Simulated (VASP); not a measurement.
# AlRu5: convergence with the plane-wave cutoff and number of MPI ranks, part 4 of 4

How sensitive are energy, pressure and forces of AlRu5 to the plane-wave cutoff and number of MPI ranks? The atoms are off their equilibrium sites, so that forces can be compared too. The series runs use PBE, on a cell relaxed with PBE. The cell is invented: it takes the structure of COD entry 1523670, GdRh5 (space group 191 there), with all of its atoms replaced by other elements, volume scaled by an estimate. It may not be a known or stable phase.

VASP 6.6.1; PBE; plane waves and PAW (Ru_pv, Al); invented cell.

Still holding for the runs below: This run has no spin polarisation. Its electron count is odd, so without a moment it is a metal by construction. The k-mesh is coarse for a metal.

So far. Step 11 (Plane-wave cutoff: ENCUT = 480): Against the run before the energy moves by -1.58 meV an atom and the pressure by +0.99 GPa, after 16 cycles in 42 s.

## (13) Number of MPI ranks: 1 ranks

This step: PBE; plane waves and PAW (Ru_pv, Al); invented cell (VASP 6.6.1).

The same run on more MPI ranks shows how well it scales.

Input file INCAR:

```
SYSTEM = AlRu5
PREC = Accurate
ENCUT = 400
EDIFF = 1E-06
NELM = 100
ISMEAR = -1
SIGMA = 0.05
LREAL = .FALSE.
ALGO = Normal
GGA = PE
NBANDS = 45
LORBIT = 11
LWAVE = .FALSE.
LCHARG = .FALSE.
ISIF = 2
```

Input file POSCAR:

```
AlRu5
1.0
    4.8613576920      0.0000000000      0.0000000000
   -2.4306788460      4.2100593361      0.0000000000
    0.0000000000      0.0000000000      4.6201544114
Ru Al
5 1
Direct
    0.5107000000      0.0094370000      0.5007040000
    0.4937140000      0.4943010000      0.5033640000
    0.0068040000      0.4892570000      0.5023680000
    0.3230630000      0.6648340000     -0.0032180000
    0.6726080000      0.3288610000      0.0059230000
    0.0059290000      0.0018750000     -0.0023650000
```

Input file KPOINTS:

```
Automatic mesh
0
Gamma
5 5 5
0 0 0
```

The projector-augmented-wave data sets are Ru_pv and Al (PBE family, release 64).

Launch:

```console
$ mpirun -np 1 vasp_std
```

Log:

```text
[banner, memory and clock lines left out]
running    1 mpi-ranks, on    1 nodes
 distrk:  each k-point on    1 cores,    1 groups
 distr:  one band on    1 cores,    1 groups

 POSCAR found type information on POSCAR RuAl
 POSCAR found :  2 types and       6 ions
 LDA part: xc-table for (Slater+PW92), standard interpolation
 POSCAR, INCAR and KPOINTS ok, starting setup
 FFT: planning ... GRIDC
 FFT: planning ... GRID_SOFT
 FFT: planning ... GRID
 WAVECAR not read
 entering main loop
       N       E                     dE             d eps       ncg     rms          rms(c)
DAV:   1     0.754915013219E+03    0.75492E+03   -0.37999E+04  6102   0.139E+03
DAV:   2    -0.190312400605E+02   -0.77395E+03   -0.75008E+03  6014   0.474E+02
DAV:   3    -0.486128695742E+02   -0.29582E+02   -0.28211E+02  7010   0.885E+01
DAV:   4    -0.493381148739E+02   -0.72525E+00   -0.71621E+00  6431   0.112E+01
DAV:   5    -0.493542885656E+02   -0.16174E-01   -0.16163E-01  7214   0.174E+00    0.266E+01
DAV:   6    -0.470928628796E+02    0.22614E+01   -0.93185E+00  6325   0.186E+01    0.889E+00
DAV:   7    -0.475322932721E+02   -0.43943E+00   -0.52184E+00  6278   0.157E+01    0.937E+00
DAV:   8    -0.468178616592E+02    0.71443E+00   -0.39159E+00  6369   0.113E+01    0.307E+00
DAV:   9    -0.468232214995E+02   -0.53598E-02   -0.43741E-01  6347   0.437E+00    0.216E+00
DAV:  10    -0.467789595398E+02    0.44262E-01   -0.21481E-01  6233   0.334E+00    0.409E-01
DAV:  11    -0.467785478746E+02    0.41167E-03   -0.82652E-03  6440   0.643E-01    0.239E-01
DAV:  12    -0.467782421378E+02    0.30574E-03   -0.47532E-03  6588   0.567E-01    0.157E-01
DAV:  13    -0.467781814583E+02    0.60680E-04   -0.15605E-03  6266   0.281E-01    0.951E-02
DAV:  14    -0.467781095691E+02    0.71889E-04   -0.43132E-04  6414   0.177E-01    0.382E-02
DAV:  15    -0.467781114824E+02   -0.19133E-05   -0.29343E-05  6450   0.425E-02    0.916E-03
DAV:  16    -0.467781107301E+02    0.75229E-06   -0.16474E-06  3403   0.912E-03
   1 F= -.46778111E+02 E0= -.46739150E+02  d E =-.779217E-01
```

Wall time 2.8 min (1 MPI rank of AMD EPYC 7R43, shared host); peak memory 0.23 GiB.

Parts of OUTCAR (step 13):

```text
   ENCUT  =  400.0 eV  29.40 Ry    5.42 a.u.   7.93  7.93  7.53*2*pi/ulx,y,z

   NELECT =      73.0000    total number of electrons

 E-fermi :  10.1029

 k-point     1 :       0.0000    0.0000    0.0000
  band No.  band energies     occupation
    ...
     31       8.0700      2.00000
     32       9.7162      1.99913
     33       9.7763      1.99709
     34       9.8864      1.97403
     35      10.1157      0.87266
     36      10.2696      0.06891
     37      10.4819      0.00102
     38      10.5448      0.00029
     39      10.5725      0.00017
     40      11.6102      0.00000
    ...

  Total        1.4422729      1.3621471     -0.6914453      0.4264610     -0.0017932      0.0452076
  in kB       24.4374417     23.0798149    -11.7156429      7.2258280     -0.0303839      0.7659837
  external PRESSURE =      11.9338713 kB  Pullay stress =       0.0000000 kB

 POSITION                                       TOTAL-FORCE (eV/Angst)
 -----------------------------------------------------------------------------------
      2.45976      0.03973      2.31333        -0.014924     -0.544213      0.041765
      1.19863      2.08104      2.32562         0.090409      0.057704     -0.029767
     -1.15615      2.05980      2.32102        -0.117327     -0.018795     -0.048777
     -0.04547      2.79899      4.60529         0.322233      0.301225      0.325766
      2.47043      1.38452      0.02737        -0.175616      0.316807     -0.262288
      0.02427      0.00789      4.60923        -0.104776     -0.112729     -0.026700
 -----------------------------------------------------------------------------------
    total drift:                                0.000057     -0.000764     -0.000919

  FREE ENERGIE OF THE ION-ELECTRON SYSTEM (eV)
  ---------------------------------------------------
  free  energy   TOTEN  =       -46.7781107301 eV

  energy  without entropy=      -46.7001889999  energy(sigma->0) =      -46.73914987

[... 5 parts as in an earlier step ...]

[... 11 further parts left out ...]
```

Numbers from this step:

```yaml
pressure: 1.193 GPa
```

The series starts at -7.7899 eV an atom and 1.19 GPa, after 16 cycles in 2.8 min.

## (14) Number of MPI ranks: 2 ranks

Edit INCAR of step 13 so:

```diff
@@ -14,2 +14,3 @@
 LCHARG = .FALSE.
+KPAR = 2
 ISIF = 2
```

POSCAR is that of step 13.

KPOINTS is that of step 13.

Launch:

```console
$ mpirun -np 2 vasp_std
```

Log:

```text
[banner, memory and clock lines left out]
running    2 mpi-ranks, on    1 nodes
[...]
LDA part: xc-table for (Slater+PW92), standard interpolation
 POSCAR, INCAR and KPOINTS ok, starting setup
[...]
entering main loop
       N       E                     dE             d eps       ncg     rms          rms(c)
[... 5 cycles as in an earlier step ...]
DAV:   6    -0.470928628794E+02    0.22614E+01   -0.93185E+00  6325   0.186E+01    0.889E+00
DAV:   7    -0.475322932715E+02   -0.43943E+00   -0.52184E+00  6278   0.157E+01    0.937E+00
DAV:   8    -0.468178616593E+02    0.71443E+00   -0.39159E+00  6369   0.113E+01    0.307E+00
DAV:   9    -0.468232215005E+02   -0.53598E-02   -0.43741E-01  6347   0.437E+00    0.216E+00
[...]
DAV:  14    -0.467781095684E+02    0.71890E-04   -0.43132E-04  6414   0.177E-01    0.382E-02
DAV:  15    -0.467781114820E+02   -0.19136E-05   -0.29343E-05  6450   0.425E-02    0.916E-03
DAV:  16    -0.467781107296E+02    0.75242E-06   -0.16474E-06  3403   0.912E-03
   1 F= -.46778111E+02 E0= -.46739150E+02  d E =-.779217E-01
```

Wall time 90 s (2 MPI ranks); peak memory 0.46 GiB; 3 min of CPU time.

Parts of OUTCAR (step 14):

```text
  Total        1.4422729      1.3621471     -0.6914453      0.4264610     -0.0017933      0.0452076
  in kB       24.4374419     23.0798146    -11.7156426      7.2258275     -0.0303845      0.7659839
  external PRESSURE =      11.9338713 kB  Pullay stress =       0.0000000 kB

  FREE ENERGIE OF THE ION-ELECTRON SYSTEM (eV)
  ---------------------------------------------------
  free  energy   TOTEN  =       -46.7781107296 eV

  energy  without entropy=      -46.7001889994  energy(sigma->0) =      -46.73914986

[... 3 parts as in an earlier step ...]

[... 1 further part left out ...]
[key lines of the parts left out:]
E-fermi :  10.1029
```

Against the first of the series the energy stays within 0.01 meV an atom and the pressure within 0.01 GPa, after 16 cycles in 90 s.

## (15) Number of MPI ranks: 4 ranks

Edit INCAR of step 14 so:

```diff
@@ -14,3 +14,3 @@
 LCHARG = .FALSE.
-KPAR = 2
+KPAR = 4
 ISIF = 2
```

POSCAR is that of step 14.

KPOINTS is that of step 14.

Launch:

```console
$ mpirun -np 4 vasp_std
```

Log:

```text
[banner, memory and clock lines left out]
running    4 mpi-ranks, on    1 nodes
[...]
LDA part: xc-table for (Slater+PW92), standard interpolation
 POSCAR, INCAR and KPOINTS ok, starting setup
[...]
entering main loop
       N       E                     dE             d eps       ncg     rms          rms(c)
[... 6 cycles as in an earlier step ...]
DAV:   7    -0.475322932718E+02   -0.43943E+00   -0.52184E+00  6278   0.157E+01    0.937E+00
DAV:   8    -0.468178616584E+02    0.71443E+00   -0.39159E+00  6369   0.113E+01    0.307E+00
DAV:   9    -0.468232214991E+02   -0.53598E-02   -0.43741E-01  6347   0.437E+00    0.216E+00
DAV:  10    -0.467789595395E+02    0.44262E-01   -0.21481E-01  6233   0.334E+00    0.409E-01
[...]
DAV:  14    -0.467781095690E+02    0.71890E-04   -0.43132E-04  6414   0.177E-01    0.382E-02
DAV:  15    -0.467781114823E+02   -0.19132E-05   -0.29343E-05  6450   0.425E-02    0.916E-03
DAV:  16    -0.467781107313E+02    0.75100E-06   -0.16474E-06  3403   0.912E-03
   1 F= -.46778111E+02 E0= -.46739150E+02  d E =-.779217E-01
```

Run time: 46 s. Hardware: 4 MPI ranks; peak memory 0.96 GiB; 3 min of CPU time.

From OUTCAR (step 15):

```text
  Total        1.4422728      1.3621471     -0.6914453      0.4264610     -0.0017933      0.0452076
  in kB       24.4374410     23.0798146    -11.7156427      7.2258275     -0.0303844      0.7659836
  external PRESSURE =      11.9338709 kB  Pullay stress =       0.0000000 kB

  FREE ENERGIE OF THE ION-ELECTRON SYSTEM (eV)
  ---------------------------------------------------
  free  energy   TOTEN  =       -46.7781107313 eV

  energy  without entropy=      -46.7001890010  energy(sigma->0) =      -46.73914987

[... 3 parts as in an earlier step ...]

[... 1 further part left out ...]
[key lines of the parts left out:]
E-fermi :  10.1029
```

Against the first of the series the energy stays within 0.01 meV an atom and the pressure within 0.01 GPa, after 16 cycles in 46 s.

## (16) Number of MPI ranks: 8 ranks

Edit INCAR of step 15 so:

```diff
@@ -14,3 +14,3 @@
 LCHARG = .FALSE.
-KPAR = 4
+KPAR = 8
 ISIF = 2
```

POSCAR is that of step 15.

KPOINTS is that of step 15.

Launch:

```console
$ mpirun -np 8 vasp_std
```

Log:

```text
[... set-up lines as in an earlier step ...]
 entering main loop
       N       E                     dE             d eps       ncg     rms          rms(c)
[... 5 cycles as in an earlier step ...]
DAV:   6    -0.470928628792E+02    0.22614E+01   -0.93185E+00  6325   0.186E+01    0.889E+00
DAV:   7    -0.475322932711E+02   -0.43943E+00   -0.52184E+00  6278   0.157E+01    0.937E+00
[... 1 cycle as in an earlier step ...]
DAV:   9    -0.468232215002E+02   -0.53598E-02   -0.43741E-01  6347   0.437E+00    0.216E+00
[... 1 cycle as in an earlier step ...]
DAV:  11    -0.467785478742E+02    0.41167E-03   -0.82652E-03  6440   0.643E-01    0.239E-01
[... 1 cycle as in an earlier step ...]
DAV:  13    -0.467781814579E+02    0.60680E-04   -0.15605E-03  6266   0.281E-01    0.951E-02
[... 1 cycle as in an earlier step ...]
DAV:  15    -0.467781114831E+02   -0.19147E-05   -0.29343E-05  6450   0.425E-02    0.916E-03
DAV:  16    -0.467781107306E+02    0.75248E-06   -0.16474E-06  3403   0.912E-03
   1 F= -.46778111E+02 E0= -.46739150E+02  d E =-.779217E-01
```

The job ended after 26 s (8 MPI ranks; peak memory 1.9 GiB; 3.3 min of CPU time).

From OUTCAR (step 16):

```text
  Total        1.4422729      1.3621471     -0.6914453      0.4264610     -0.0017933      0.0452076
  in kB       24.4374414     23.0798143    -11.7156430      7.2258280     -0.0303844      0.7659842
  external PRESSURE =      11.9338709 kB  Pullay stress =       0.0000000 kB

  FREE ENERGIE OF THE ION-ELECTRON SYSTEM (eV)
  ---------------------------------------------------
  free  energy   TOTEN  =       -46.7781107306 eV

  energy  without entropy=      -46.7001890004  energy(sigma->0) =      -46.73914987

[... 3 parts as in an earlier step ...]

[... 1 further part left out ...]
[key lines of the parts left out:]
E-fermi :  10.1029
```

Against the first of the series the energy stays within 0.01 meV an atom and the pressure within 0.01 GPa, after 16 cycles in 26 s.

## (17) The number of MPI ranks series as a table

This step: convergence of PBE results with the layout; plane waves and PAW; invented cell (VASP 6.6.1).

No new run; the numbers come from the runs before.

Differences are taken from the run with 1 ranks. Results of the series, by row:

```csv
setting,status,energy less the reference (meV/atom),pressure (GPa),largest force difference (meV/Å),SCF cycles,wall time (s)
1 ranks,converged,0,1.193,0,16,170
2 ranks,converged,1.67e-6,1.193,0,16,90
4 ranks,converged,0,1.193,0,16,46
8 ranks,converged,0,1.193,0,16,26
```

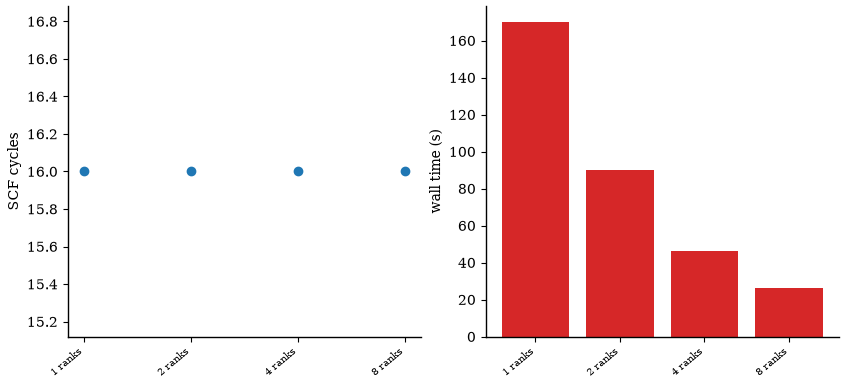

The SCF cycles and the wall time by setting.

## (18) What came out

```
plane-wave cutoff from which the energy stays within 10 meV/atom of the reference : ENCUT = 280
plane-wave cutoff from which the energy stays within 1 meV/atom of the reference  : none before the reference itself
plane-wave cutoff from which the pressure stays within 0.2 GPa of the reference   : none before the reference itself
spread of the pressure over the plane-wave cutoff                                 : 713 GPa
spread of the energy over the plane-wave cutoff                                   : 6150 meV/atom
wall time from fewest to most ranks                                               : 2.8 min to 26 s
```

**Reading.** No run before the reference (ENCUT = 480) settles within 1 meV an atom of it; the nearest step is off by +1.6 meV an atom, -0.99 GPa, 0.5 meV/Å in forces. The pressure doesn't settle within 0.2 GPa before the reference. These cutoffs are 0.6 to 2 times the default of the data sets, about 240 eV; at the default the run is off by +19.8 meV an atom, -8.57 GPa, 10.0 meV/Å in forces, and at 1.3 times by -3.9 meV an atom, -0.77 GPa, 8.1 meV/Å in forces. Energy differences between like cells converge faster than these totals. On 8 ranks the run uses the cores at 82 % of the efficiency of 1. Differences are taken from the run with ENCUT = 480, which is itself not the exact limit. Going from 1 ranks to 8 ranks shortens the run by a factor of 6.5; on a shared host such times are rough. The runs at ENCUT = 140; ENCUT = 180; ENCUT = 220; ENCUT = 240 are over 30 meV an atom or 2 GPa off and describe the material poorly.

[Lines on the potential files, build, host, timing and source positions are cut from VASP's logs without a mark.]

[Logs are printed without paths, hosts, clocks, repeated set-up lines and the standing remarks that a program may print on its own settings, such as how far it seeks lower states.]

[Hosts, paths, dates, database ids (printed as entryN), source tags and the programs' standing remarks are cut or masked in the printed files.]

[A measured line is paired with the nearest computed mode of its activity, which favours agreement.]

[In band tables of VASP the shares of atoms and orbitals are scaled to a sum of 1 inside the atoms' spheres.]
